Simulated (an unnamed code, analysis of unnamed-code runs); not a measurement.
# Where Ir_W puts its levels in the gap of Na2WO4 (Fd-3m)

Wanted: the transition levels of a substitutional impurity in Na2WO4 (Fd-3m), from a cell of 56 host atoms with 1 W taken out and 1 Ir put in.

Method: place-levels on PBEsol runs: charge-transition levels and formation energies with image-charge correction and potential alignment at the atomic sites; PAW set soft_1, in the unnamed code.

### Step 1. Starting point

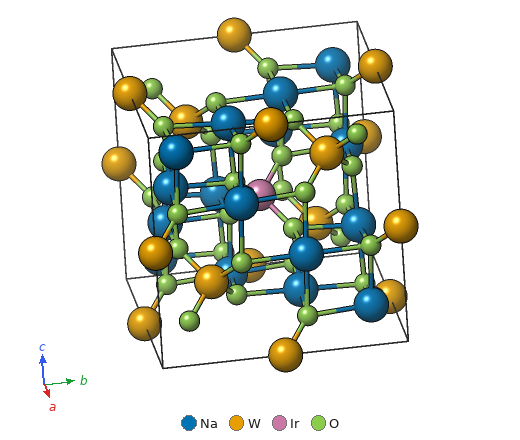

The cell as given, slightly off an axis (sodium blue, tungsten orange, iridium pink, oxygen green). Some periodic images of atoms are drawn too.

The cell holds 56 atoms: 16 Na, 7 W, 1 Ir and 32 O. Cell: a = 9.109 Å, b = 9.109 Å, c = 9.109 Å, α = 90.0°, β = 90.0°, γ = 90.0°. It derives from Na2WO4 (space group Fd-3m). Nearest the centre at fractional (0.500, 0.500, 0.500): Ir24 at 0.00 Å, O53 at 1.79 Å, O52 at 1.79 Å, O47 at 1.79 Å, O42 at 1.79 Å, O26 at 3.75 Å, O29 at 3.75 Å, O31 at 3.75 Å.

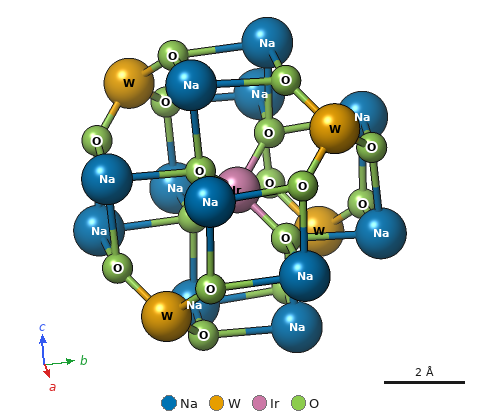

The atoms within 5 Å of the centre.

The host's dielectric constants go in as inputs: 2.86 for the electrons alone, 6.10 with the ions, from a response run on this crystal (DFPT, PBEsol) at that run's own cell.

The cell's shortest repeat is 9.1 Å.

### Step 2. Charge states

Levels follow from differences of total energies between charge states, each relaxed by itself.

Each atom starts 0.05 Å or so off its site in a random direction: a symmetric start keeps its symmetry, and would miss off-centre moves and Jahn–Teller distortions. Forces are taken at the zone centre alone. The cell holds 2 electrons more than the neutral one, with a uniform background that keeps it neutral on the whole. The electron count is odd, so at least one spin is unpaired; this run locks the moment at 1 μB.

The sampling was tested on the host first: at the k-points planned (1x1x1 Gamma-centred) its energy lies 0.003 eV an atom from the dense-mesh value, under the bound of 0.02 eV set for this test; that bounds the host's error, not the defect's.

One of the inputs; charge, spin and start change from state to state.

Input file qm2_M1.relax_smeared/input.yaml:

```yaml
crystal:
  lattice:
    - [9.10882359, 0.0, 0.0]
    - [0.0, 9.10882359, 0.0]
    - [0.0, 0.0, 9.10882359]
  atoms:
    - { symbol: Na, position: [0.125, 0.375, 0.375] }
    - { symbol: Na, position: [0.125, 0.875, 0.875] }
[... 1 atom line left out ...]
    - { symbol: Na, position: [0.625, 0.875, 0.375] }
[... 3 atom lines left out ...]
    - { symbol: Na, position: [0.875, 0.625, 0.375] }
[... 15 atom lines left out ...]
    - { symbol: Ir, position: [0.5, 0.5, 0.5] }
    - { symbol: O, position: [0.36327612, 0.13672388, 0.63672388] }
    - { symbol: O, position: [0.36327612, 0.63672388, 0.13672388] }
[... 1 atom line left out ...]
    - { symbol: O, position: [0.86327612, 0.63672388, 0.63672388] }
    - { symbol: O, position: [0.13672388, 0.36327612, 0.63672388] }
[... 1 atom line left out ...]
    - { symbol: O, position: [0.63672388, 0.36327612, 0.13672388] }
    - { symbol: O, position: [0.63672388, 0.86327612, 0.63672388] }
[... 1 atom line left out ...]
    - { symbol: O, position: [0.13672388, 0.63672388, 0.36327612] }
    - { symbol: O, position: [0.63672388, 0.13672388, 0.36327612] }
    - { symbol: O, position: [0.63672388, 0.63672388, 0.86327612] }
    - { symbol: O, position: [0.36327612, 0.36327612, 0.86327612] }
    - { symbol: O, position: [0.36327612, 0.86327612, 0.36327612] }
    - { symbol: O, position: [0.86327612, 0.36327612, 0.36327612] }
[... 2 atom lines left out ...]
    - { symbol: O, position: [0.38672388, 0.61327612, 0.61327612] }
[... 4 atom lines left out ...]
    - { symbol: O, position: [0.61327612, 0.38672388, 0.61327612] }
[... 4 atom lines left out ...]
    - { symbol: O, position: [0.61327612, 0.61327612, 0.38672388] }
    - { symbol: O, position: [0.38672388, 0.38672388, 0.38672388] }
[... 2 atom lines left out ...]
    - { symbol: O, position: [0.88672388, 0.88672388, 0.38672388] }
  host:
    repeats: [1, 1, 1]
    atoms:
      - { symbol: Na, position: [0.125, 0.375, 0.375] }
      - { symbol: Na, position: [0.125, 0.875, 0.875] }
      # ... 54 more atoms of the perfect host
total_charge: -2
basis:
  ecutwfc: 420
  xc_grid: 2
hamiltonian:
  xc: pbesol
  pseudopotentials: { kind: paw, paw: { folder: soft_1 }, xc_functional: pbe }
kpoints:
  mp_grid: { grid: [1, 1, 1] }
magnetization:
  spin_polarized: true
  initial_magnetization: 1
  spin_locking: { lock_magnetization: hard }
scf:
  occupations: { method: fermi_dirac, width: 0.01 }
  max_iter: 100
output:
  forces: true
  charged_corrections:
    epsilon: 2.86
    static_epsilon: 6.1
    defect_position: [0.5, 0.5, 0.5]
relax:
  f_tol: 0.01
  max_steps: 80
  random_displacement: { amplitude: 0.05, seed: 9294 }
checkpoint:
  write: "../qm2_M1.relax_smeared.run"
  compress: false
  write_wavefunctions: true
  write_every: 100000
```

Launch:

```
dft run input.yaml --threads 4 --pin off --max-ram 11304MiB --backend cpu --events-out ev --progress --plain --runs-dir out
```

The run of this state that the levels use, under PBEsol:

Input file qm2_M1.point/input.yaml:

```yaml
crystal:
  checkpoint: "../qm2_M1.relax_smeared.run"
  host: checkpoint
total_charge: -2
basis:
  ecutwfc: 420
  xc_grid: 2
hamiltonian:
  xc: pbesol
  pseudopotentials: { kind: paw, paw: { folder: soft_1 }, xc_functional: pbe }
kpoints:
  mp_grid: { grid: [1, 1, 1] }
magnetization:
  spin_polarized: true
  initial_magnetization: 1
  spin_locking: { lock_magnetization: hard }
scf:
  occupations: { method: fermi_dirac, width: 0.01 }
  max_iter: 100
output:
  forces: true
  eigenvalues: true
  charged_corrections:
    epsilon: 2.86
    static_epsilon: 6.1
    defect_position: [0.5, 0.5, 0.5]
  eigenstates: { localisation: true }
  populations: true
  efg: {}
  band_densities: [{ bands: [v1, v1] }, { bands: [c1, c1] }]
  write_density: true
  write_potential: true
  volumetric_format: npy
  elf: true
checkpoint:
  read: "../qm2_M1.relax_smeared.run"
  write: "../qm2_M1.point.run"
  compress: false
  write_wavefunctions: false
  write_every: 100000
```

Relaxations under PBEsol at the zone centre alone; times on 4 threads of Arm Neoverse V1, shared host:

```
charge  moment (μB)  occupations    outcome  steps  largest displacement against the far atoms (Å)     time
    −2            1  fermi-dirac  converged     17                                            0.42  3.4 min
    −1            0  fermi-dirac  converged      5                                            0.08     32 s
```

Single points under PBEsol at the zone centre alone; times on 4 threads of Arm Neoverse V1, shared host:

```
charge  moment (μB)  occupations    outcome   time
    −2            1  fermi-dirac  converged   19 s
    −1            0  fermi-dirac  converged  5.9 s
```

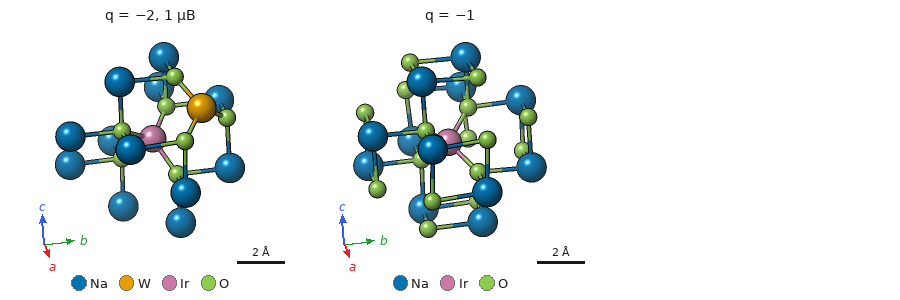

The structures near the centre after relaxation with PBEsol, by charge.

Distances (Å) from Ir24 to the nearest atoms after relaxation with PBEsol:

```
charge  moment (μB)      1.      2.      3.      4.       5.       6.
    −2            1  O 1.85  O 1.85  O 1.85  O 2.13   W 3.37   O 3.42
    −1            0  O 1.86  O 1.86  O 1.86  O 1.86  Na 3.72  Na 3.72
```

### Step 3. place-levels, PBEsol

A charged cell interacts with its images and the background, and its potential has another zero than the host's. place-levels removes the first by a point-charge model, screened by the static dielectric constant since the ions have relaxed around the charge, and the second by comparing potentials at atoms far from the defect.

The host is a run of the defect-free crystal in the same cutoffs, grids and k-points, so that basis and sampling errors cancel in part in the differences. Its band edges come from a run of the primitive cell that searches the zone for them. Chemical potentials are energies per atom of W (bcc) and Ir (fcc), run with the same functional and cutoff.

Input file levels.point.yaml:

```yaml
host:
  run: host.point.run
  levels_from: { run: edges.point.run }
states: [qm2_M1.point.run, qm1.point.run]
geometry_from:
  qm2_M1.point.run: qm2_M1.relax_smeared.run
  qm1.point.run: qm1.relax_smeared.run
  host.point.run: host.relax.run
chemical_potentials:
  W:
    energy: -10257.581744
    dataset: <sha256 of the dataset>
  Ir:
    energy: -11800.445807
    dataset: <sha256 of the dataset>
epsilon: 2.86
static_epsilon: 6.1
vertical:
  - { from: qm2_M1.point.run, to: qm2_M1.point_neutral.run }
  - { from: qm1.point.run, to: qm1.point_neutral.run }
```

Launch:

```
dft place-levels levels.point.yaml -- --threads 4 --pin off --max-ram 11304MiB
```

Numbers of over 12 decimals in the logs are rounded to 6 here.

Log:

```text
[... repeated set-up lines and file paths are left out, and long positions are rounded to six places ...]
(-1/-2) 5.265 eV above the valence edge, in the conduction band
formation energy of charge -1: +11.978 eV with the Fermi level at the valence edge
formation energy of charge -2: +17.243 eV with the Fermi level at the valence edge
vertical -2 to 0: no energy, since no alignment is typed
  the change from vertical[0].from (qm2_M1.point.run) to vertical[0].to (qm2_M1.point_neutral.run): by its potential at epsilon 2.86 it stands at 0.525 0.525 0.524, with an rms radius of about 2.2 Å (1.3 1.3 1.3 Å across the planes of the cell's vectors); [...]
vertical -1 to 0: no energy, since no alignment is typed
  the change from vertical[1].from (qm1.point.run) to vertical[1].to (qm1.point_neutral.run): by its potential at epsilon 2.86 it stands at 0.500 0.500 0.500, with an rms radius of about 1.6 Å (0.9 0.9 0.9 Å across the planes of the cell's vectors); [...]
  edges by pbesol of host.levels_from (edges.point.run), its mesh sampled to repeats of 32.20 Å (the valence edge -0.005 eV and the conduction edge -0.003 eV from those of the host's own run), gap 4.977 eV; the host is sampled to repeats of 9.11 Å
  the defect's cells are sampled to repeats of 9.11 Å, like sampling
  charge -1: -125188.0192 eV with its correction of +0.346 eV, at epsilon 6.1, aligned at sites: +0.0221 eV, mean over 23 atomic sites at or beyond 4.55 Å from the defect at [0.5000, 0.5000, 0.5000], with +0.000000 for the charge's moments and without [...]
  charge -2: -125178.4872 eV with its correction of +1.384 eV, at epsilon 6.1, aligned at sites: +0.0435 eV, mean over 23 atomic sites at or beyond 4.55 Å from the defect at [0.5000, 0.5000, 0.5000], with +0.000000 for the charge's moments and without [...]
  of states[1] (qm1.point.run): its only k-point is the zone centre, where a defect's energies can be off by tenths of an eV or more: see "From the zone centre to a mesh" in the quickstart; [...]
  of states[0] (qm2_M1.point.run): it parts from the run that its charge is read beside by 2 carriers, of which the mean alone is read, by its potential at epsilon 2.86, taken for that of held ions (one typed too small widens it): that is narrow, but one of [...]
  of vertical[0].from (qm2_M1.point.run): its only k-point is the zone centre, where a defect's energies can be off by tenths of an eV or more: see "From the zone centre to a mesh" in the quickstart; [...]
  vertical[0].to (qm2_M1.point_neutral.run): levels filled in part (TS 0.014 eV): its energy is of no whole electron's
  of vertical[0].to (qm2_M1.point_neutral.run): its only k-point is the zone centre, where a defect's energies can be off by tenths of an eV or more: see "From the zone centre to a mesh" in the quickstart; [...]
  of vertical[1].from (qm1.point.run): its only k-point is the zone centre, where a defect's energies can be off by tenths of an eV or more: see "From the zone centre to a mesh" in the quickstart; [...]
  vertical[1].to (qm1.point_neutral.run): levels filled in part (TS 0.014 eV): its energy is of no whole electron's
  of vertical[1].to (qm1.point_neutral.run): its only k-point is the zone centre, where a defect's energies can be off by tenths of an eV or more: see "From the zone centre to a mesh" in the quickstart; [...]
```

Elapsed: 0.35 s, on 4 threads of Arm Neoverse V1, shared host.

Levels between the charges placed, in eV above the valence top:

```
        gap (eV)  (−1/−2)
PBEsol      4.98     5.27
```

Corrections by state:

```
charge  moment (μB)  image terms and alignment (eV)  band filling (eV)  ε used  over the lowest of its charge, as the program ranks them, band filling apart (eV)
    −1          0.0                           0.346                  -    6.10                                                                              0.000
    −2          1.0                           1.384                  -    6.10                                                                              0.000
```

The charged structures listed were also run neutral, and place-levels reads from each pair, by the potential or the spins, how wide the charge is by which they differ; that can be the carrier of either run.

```
charge  rms radius (Å)  spread where it is widest against the cell (Å)  wide from (Å)  reading
    −1             1.6                                            0.94           1.58   narrow
    −2             2.2                                            1.28           1.58   narrow
```

The neutral runs of these pairs need not share the spin of the lowest neutral state, and very wide values only mean spread over the cell.

From the program's caveats on the states, each cut to its opening words:

- charge −1, −2 (1 μB): its only k-point is the zone centre, where a defect's energies can be off by tenths of an eV or more
- charge −1: its displacements don't fall off away from the defect: farther atoms stand 0.024 Å off the host's places
- charge −2 (1 μB): it parts from the run that its charge is read beside by 2 carriers, of which the mean alone is read, by its potential at epsilon 2.86, taken for that of held [...]
- charge −2 (1 μB): its alignment with the host at atomic sites is doubtful: the mean over the far sites moves by -0.1563 eV from their farther parts to their nearer, more than [...]
- charge −2 (1 μB): its displacements don't fall off away from the defect: farther atoms stand 0.075 Å off the host's places
- charge −2 (1 μB): flagged: stability check not made

Chemical potentials of the elements' reference phases, run alike. Formation energies (elemental references), with the Fermi level at the valence top and at the conduction bottom (gap 4.98 eV):

```
charge  at valence top (eV)  at conduction bottom (eV)  correction included (eV)
    −1                11.98                       7.00                      0.35
    −2                17.24                       7.29                      1.38
```

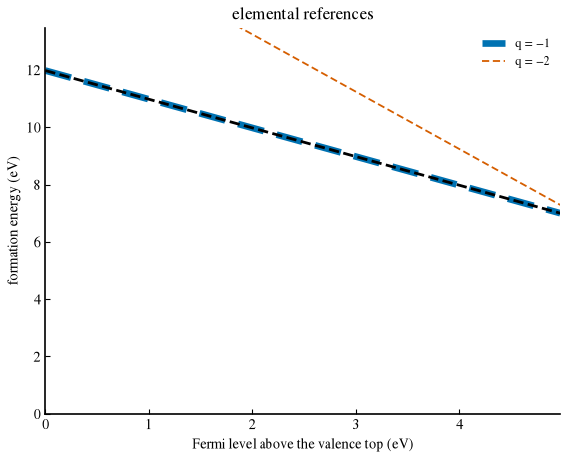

Formation energy against Fermi level; the thick line follows the lowest charge state.

The charge transition levels (eV, zero at the valence-band top of the host):

```
      conduction bottom  valence top
Ir_W               4.98         0.00
```

```
        level  energy (eV)
Ir_W  (−1/−2)         5.27
```

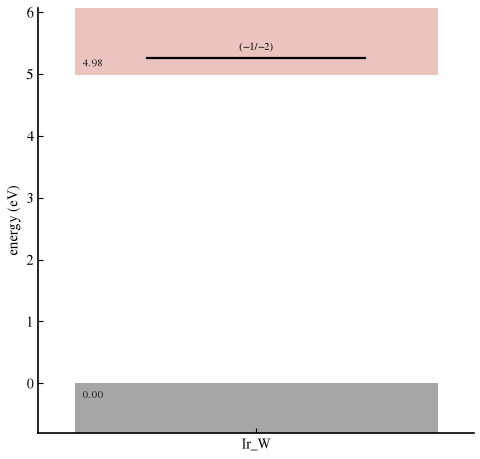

Charge transition levels. Shaded: valence and conduction bands.

### Step 4. Summary of results

```json
{"gap of the host": "4.98 eV (PBEsol)", "level (minus 1/minus 2)": "5.27 eV above the valence top, past the conduction bottom", "lowest of the charges placed, just above the valence top (0.02 eV)": "−1", "lowest of the charges placed, just below the conduction bottom (0.02 eV)": "−1", "lowest formation energy at mid-gap of the charges run, elemental references": "9.49 eV"}
```

**Reading.** Of the charges placed (−2 and −1), −1 is the lowest from 0.02 eV above the valence top to 0.02 eV below the conduction bottom, a gap of 4.98 eV. Charges above −1 were not placed, so these runs say nothing of levels that involve them. States placed: −1 at 0 μB; −2 at 1 μB. Other spin states or structures, where not listed, weren't placed. Ir is taken at its element; compounds, which aren't counted here, bound the chemical potentials and would shift these formation energies. The program doubts the alignment of potentials for at least one state, a sign that the cell is small. Limits: sampling at the zone centre alone can move energies of charged and open-shell states by tenths of an eV or more in cells of this size; PBEsol makes the gap too small and tends to spread out bound carriers; where a gas molecule sets a chemical potential or the host's formation energy, its binding is uncorrected; spin–orbit coupling, which can matter with heavy atoms, is left out.

[Logs are printed without paths, hosts, clocks, repeated set-up lines and the standing remarks that a program may print on its own settings, such as how far it seeks lower states.]

[Hosts, paths, dates, database ids (printed as entryN), source tags and the programs' standing remarks are cut or masked in the printed files.]

[Where a table of states has a column of steps, it counts the stored structures, which are thinned; the runs took as many ionic steps or more.]

[A defect's name tells the site on which it was built; relaxed atoms can leave that site.]

[For some hosts the program warned that the k-mesh of the response run may be too coarse for force constants and the static dielectric constant; such warnings are not shown here.]
